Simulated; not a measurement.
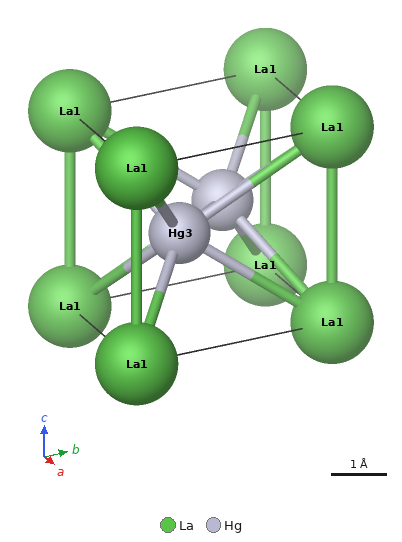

*The input geometry (ball-and-stick view of the cell of the calculation, seen slightly off an axis; atoms are numbered from 1 in the order of the input).*

Single-point calculation of LaHg$_{2}$ (part 1 of 2)

LaHg$_{2}$ (P6/mmm, 3 atoms in the cell), computed with DFT, PBE, paw_fr, spin-orbit coupling.

The structure derives from an entry of the Crystallography Open Database. Figures and captions count atoms from 1; the log counts them from 0 in places.

### What the program printed
```
Engine: dft, x86_64-unknown-linux-gnu
Pseudopotentials: kind: paw_fr
Pseudopotential: La, paw_fr, valence charge 11, recommended cutoff 420 eV (normal), La.paw#standard-fr
Pseudopotential: Hg, paw_fr, valence charge 20, recommended cutoff 420 eV (normal), Hg.paw#standard-fr
Functional definition: PBE
  parameter kappa = 0.804
  parameter beta = 0.06672455060314922
  exchange = pbe_x(kappa = kappa, mu = beta*pi^2/3)
  correlation = pbe_c(beta = beta)
non-collinear run that drives no moment, with spin-orbit: no starting moment large enough to seed its density (crystal.atoms[].spin), no starting occupations that ask for one, no magnetisation constraint and no magnetic field, so the semilocal B_xc is pinned to zero
Crystal: 3 atoms, lattice volume = 77.490 Å³
Basis set: ecut = 420 eV, 1519 PW (Γ), exchange–correlation on 72×72×50 points (8 copies of the dense FFT grid, shifted against one another)
Bands: 62, of which v1, the nominal top of the filled ones, is band 51 counted from 1 (50 counted from 0)
Symmetry: 24 space group operations + 24 with time reversal
Magnetic group: BNS 191.234 (UNI 1464), of the structure as read, at distance tolerance 4.3e-5 Å
k-points: 50 of 576
Projection manifold: j_resolved (fully-relativistic pseudo-atomic orbitals)
Non-local potential: La, projectors of the file, l = 0: 3, l = 1: 4, l = 2: 4, l = 3: 6
Non-local potential: Hg, projectors of the file, l = 0: 3, l = 1: 4, l = 2: 4, l = 3: 2
PAW form: soft (Blöchl's): semilocal exchange-correlation on the pseudo side does not see the compensation charge
PAW one-centre angular grid: La, 590 points (default); XC on 64 Gauss nodes
PAW one-centre angular grid: Hg, 590 points (default); XC on 64 Gauss nodes
Initial density: superposition of atomic densities (chi_scale 0.1, normalization cell, long waves kept (reshape's long-wave potential 0.00 eV rms))
Initial wavefunctions: pseudopotential atomic-orbital guess
Functional: x = pbe(κ = 0.804, μ = 0.2195149727645171), c = pbe(β = 0.06672455060314922)
SCF iter   1: F=—  HF=-33969.981715 eV  |F-HF|=—  |Δ(HF+E_count)|=         —  Δρ=1.52e-1  dr2=3.98e1  dr2_m=0.00e0 (ungated)  ethr=1.00e-1  |M|=0.00e0 ∫|m|=0.00e0 μB  |m|>n=0.0e0 m-floor=0.0e0 τ_xc=0.0e0  β_m=0.30  ⟨swp⟩=3.0  Hψ=10343  notcnv=0
preconditioner: auto → Kerker (q_TF=auto, 2.545 Å⁻¹)  [metal: Δε(μ)=0.009 eV  Ē_g=6.421 eV  σ=0.050 eV  W_gap=0.04  n_scr=26 (ndim 8)  ℏωp=24.2 eV  f_vac=0.000  D(μ)=11.27/eV (n_scr^D=154)]
spin=Noncollinear: Kerker preconditioning applied to the charge; magnetization (m_x, m_y, m_z) channels mix plain (no charge-response kernel on spin).
SCF iter   2: F=—  HF=-33966.467463 eV  |F-HF|=—  |Δ(HF+E_count)|=    3.51e0  Δρ=5.77e-2  dr2=5.09e0  dr2_m=0.00e0 (ungated)  ethr=7.81e-2  |M|=0.00e0 ∫|m|=0.00e0 μB  |m|>n=0.0e0 m-floor=0.0e0 τ_xc=0.0e0  β_m=0.32  ⟨swp⟩=5.5  Hψ=7519  notcnv=0
SCF iter   3: F=—  HF=-33965.736314 eV  |F-HF|=—  |Δ(HF+E_count)|=   7.31e-1  Δρ=3.48e-2  dr2=1.96e0  dr2_m=0.00e0 (ungated)  ethr=9.99e-3  |M|=0.00e0 ∫|m|=0.00e0 μB  |m|>n=0.0e0 m-floor=0.0e0 τ_xc=0.0e0  β_m=0.50  ⟨swp⟩=4.5  Hψ=6939  notcnv=0  defer=13
iter 4 solved again at ethr=1.62e-4 eV; its pass at ethr=3.84e-3 eV (dr2=8.26e-2 eV) is discarded
SCF iter   4: F=—  HF=-33965.224115 eV  |F-HF|=—  |Δ(HF+E_count)|=   5.12e-1  Δρ=9.70e-3  dr2=8.23e-2  dr2_m=0.00e0 (ungated)  ethr=1.62e-4  |M|=0.00e0 ∫|m|=0.00e0 μB  |m|>n=0.0e0 m-floor=0.0e0 τ_xc=0.0e0  β_m=0.66  ⟨swp⟩=6.1  Hψ=15737  notcnv=0  defer=100
SCF iter   5: F=—  HF=-33965.210424 eV  |F-HF|=—  |Δ(HF+E_count)|=   1.37e-2  Δρ=2.89e-3  dr2=5.39e-3  dr2_m=0.00e0 (ungated)  ethr=1.61e-4  |M|=0.00e0 ∫|m|=0.00e0 μB  |m|>n=0.0e0 m-floor=0.0e0 τ_xc=0.0e0  β_m=0.83  ⟨swp⟩=6.7  Hψ=8437  notcnv=0  defer=101
SCF iter   6: F=—  HF=-33965.210758 eV  |F-HF|=—  |Δ(HF+E_count)|=   3.34e-4  Δρ=9.13e-4  dr2=8.16e-4  dr2_m=0.00e0 (ungated)  ethr=1.06e-5  |M|=0.00e0 ∫|m|=0.00e0 μB  |m|>n=0.0e0 m-floor=0.0e0 τ_xc=0.0e0  β_m=0.92  ⟨swp⟩=4.8  Hψ=6925  notcnv=0  defer=41
SCF iter   7: F=—  HF=-33965.210739 eV  |F-HF|=—  |Δ(HF+E_count)|=   1.92e-5  Δρ=3.59e-4  dr2=1.09e-4  dr2_m=0.00e0 (ungated)  ethr=1.60e-6  |M|=0.00e0 ∫|m|=0.00e0 μB  |m|>n=0.0e0 m-floor=0.0e0 τ_xc=0.0e0  β_m=0.96  ⟨swp⟩=5.3  Hψ=7229  notcnv=0  defer=34
SCF iter   8: F=—  HF=-33965.210713 eV  |F-HF|=—  |Δ(HF+E_count)|=   2.57e-5  Δρ=9.41e-5  dr2=8.26e-6  dr2_m=0.00e0 (ungated)  ethr=2.13e-7  |M|=0.00e0 ∫|m|=0.00e0 μB  |m|>n=0.0e0 m-floor=0.0e0 τ_xc=0.0e0  β_m=0.98  ⟨swp⟩=5.2  Hψ=7101  notcnv=0  defer=11
SCF iter   9: F=—  HF=-33965.210712 eV  |F-HF|=—  |Δ(HF+E_count)|=   1.45e-6  Δρ=2.13e-5  dr2=4.14e-7  dr2_m=0.00e0 (ungated)  ethr=1.62e-8  |M|=0.00e0 ∫|m|=0.00e0 μB  |m|>n=0.0e0 m-floor=0.0e0 τ_xc=0.0e0  β_m=0.99  ⟨swp⟩=5.5  Hψ=7315  notcnv=0  defer=6
SCF iter  10: F=-33965.210712 eV  HF=-33965.210712 eV  |F-HF|=1.09e-8  |Δ(HF+E_count)|=   7.60e-8  Δρ=3.69e-6  dr2=1.82e-8  dr2_m=0.00e0 (ungated)  ethr=8.12e-10  |M|=0.00e0 ∫|m|=0.00e0 μB  |m|>n=0.0e0 m-floor=0.0e0 τ_xc=0.0e0  ⟨swp⟩=5.4  Hψ=7770  notcnv=0
SCF 1 converged in 10 iterations: F = -33965.210712 eV  dr2 = 1.82e-8
  Residual-converged pass: ⟨swp⟩=6.8  Hψ=15185  notcnv=0  max |occ|·‖R‖ = 9.9e-9 eV (tolerance 1.0e-8 eV)  dr2=1.77e-8  dr2_m=0.00e0 (ungated)  dr2_onsite=1.32e-10  max |Δocc| = 2.0e-8
  greatest PAW one-centre occupation: 1.000 electrons in one spin orbital (limit 2), on the Hg atom at site 2 (counted from 0), in its partial waves of l = 0
```

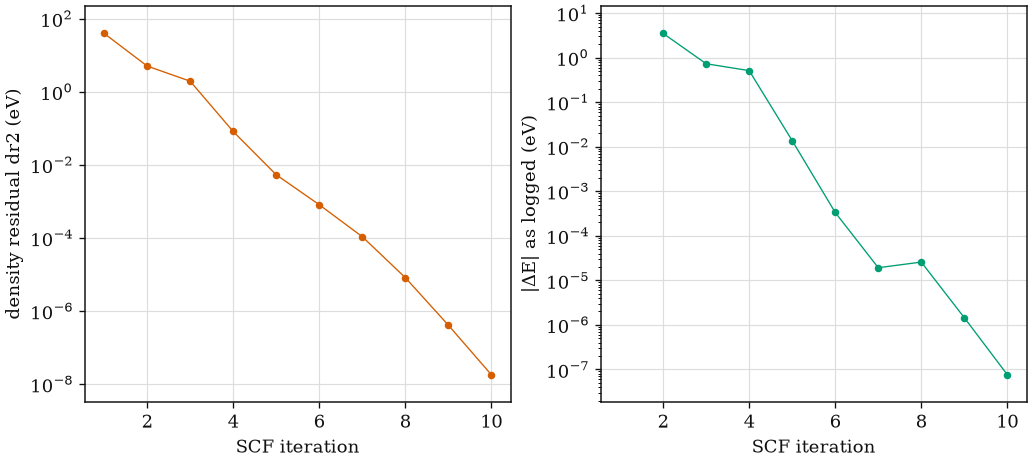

*Convergence of the self-consistent field: density residual dr2 and size of the energy change against the SCF iteration.*

The residual falls at every step.

```
NSCF: frozen V_eff on 41 k-points
SCF converged after 10 iterations
Magnetization: |M| = 0.0000 μB,  M = (+0.0000, +0.0000, +0.0000) μB
Absolute magnetization: 0.0000 μB (∫|m|)
  site 0: m = (+0.0000, +0.0000, +0.0000) μB, |m| = 0.0000 μB  (R = 1.40 Å)
  site 1: m = (+0.0000, +0.0000, +0.0000) μB, |m| = 0.0000 μB  (R = 1.18 Å)
  site 2: m = (+0.0000, +0.0000, +0.0000) μB, |m| = 0.0000 μB  (R = 1.18 Å)
Free energy (F): -33965.210712 eV
Harris-Foulkes:  -33965.210712 eV  (|F-HF|=1.09e-8)
Internal energy: -33965.187163 eV  (E = F + TS)
E sigma→0 (E₀):  -33965.198938 eV
Entropy (-TS):   -0.023548 eV (-7.849 meV/atom)
Fermi energy:    14.884778 eV
--- Per-component energies (eV) ---
  E_band       = -818.345131
  E_kinetic    = 1401.324706
  E_local      = -6020.677845  (includes V_loc(G=0)·N_el)
  E_nonlocal   = 204.985212
  E_hartree    = 2600.628188
  E_xc         = -583.778419
  E_vxc        = -677.117272  (∫ρ·V_xc dr)
  E_paw        = -25367.232317  (= ΣΔE_a)
  E_vpaw       = -928.117257  (= ΣTr[D̂ρ^β])
  E_aug_tail   = 0.001751  (compensation charges beyond the density's cutoff)
  E_ewald      = -6200.438441
  E_smearing   = -0.023548  (= −TS)
  E_closure    = 0.000000  (closes the sum)
  Σ components = -33965.210712   (vs F -33965.210712, Δ=0.00e0)
--- Forces (eV/Å), atoms counted from 1 ---
  atom   1  La    -0.00000000     0.00000000     0.00000000
  atom   2  Hg     0.00000000    -0.00000000     0.00000000
  atom   3  Hg    -0.00000000     0.00000000    -0.00000000
  max |Σ_I F_I| component: 7.40e-17 eV/Å
--- Stress (GPa, compression-positive) ---
        3.138475       0.000000       0.000000
        0.000000       3.138475       0.000000
        0.000000       0.000000       1.233750
  P = ⅓ Tr σ = 2.5036 GPa (25.036 kbar)
--- PAW observables at the nuclei: V_zz in 10²¹ V/m², potentials from the cell's mean, atoms counted from 1 ---
  atom   1  La V_zz =    +7.475814   η = 0.0000   by run symmetry: allowed
            electrostatic potential = -9893.141934 V   contact ρ = 2255926.956500 e/Å³
  atom   2  Hg V_zz =   +28.175311   η = 0.0000   by run symmetry: allowed
            electrostatic potential = -16886.409967 V   contact ρ = 14290487.830307 e/Å³
  atom   3  Hg V_zz =   +28.175311   η = 0.0000   by run symmetry: allowed
            electrostatic potential = -16886.409967 V   contact ρ = 14290487.830307 e/Å³
--- Band table (eV; the first three rows and the last of 50) ---
  k-point 0: bands = ["-100.3197", "-100.3197", "-100.3154", "-100.3154", "-62.3880", "-62.3880", "-62.3722", "-62.3722", "-44.1377", "-44.1377", "-44.0897", "-44.0897", "-44.0726", "-44.0726", "-44.0565", "-44.0565", "-18.2081", "-18.2081", "-3.5331", "-3.5331", "-1.2399", "-1.2399", "-0.8925", "-0.8925", "6.0716", "6.0716", "6.3249", "6.3249", "6.4506", "6.4506", "6.5824", "6.5824", "6.8369", "6.8369", "7.9246", "7.9246", "8.1775", "8.1775", "8.2299", "8.2299", "8.3011", "8.3011", "8.3372", "8.3372", "8.7009", "8.7009", "13.6279", "13.6279", "14.0338", "14.0338", "14.5224", "14.5224", "14.6710", "14.6710", "16.2778", "16.2778", "16.3369", "16.3369", "16.5258", "16.5258", "16.5742", "16.5742"]
  k-point 1: bands = ["-100.3197", "-100.3197", "-100.3154", "-100.3154", "-62.3881", "-62.3881", "-62.3722", "-62.3722", "-44.1377", "-44.1377", "-44.0901", "-44.0901", "-44.0730", "-44.0730", "-44.0565", "-44.0565", "-18.1972", "-18.1972", "-3.5518", "-3.5518", "-1.2226", "-1.2226", "-0.9947", "-0.9947", "6.1221", "6.1221", "6.3256", "6.3256", "6.4379", "6.4379", "6.5534", "6.5534", "6.9998", "6.9998", "7.9311", "7.9311", "8.1153", "8.1153", "8.2443", "8.2443", "8.3179", "8.3179", "8.3460", "8.3460", "8.7028", "8.7028", "13.8080", "13.8080", "14.2265", "14.2265", "14.6093", "14.6093", "14.9356", "14.9356", "16.2548", "16.2548", "16.3245", "16.3245", "16.3807", "16.3807", "16.5775", "16.5775"]
```

The run behind this (3 atoms in its input) took 2.4 min of wall time on one thread of Intel Xeon, with a peak memory of 0.92 GiB. Launch command: `dft run input.yaml --threads 1 --pin off --max-ram 4096MiB --backend cpu --events-out ev --progress --plain --runs-dir out`. The host was shared, so the time is rough. The program was a development build.
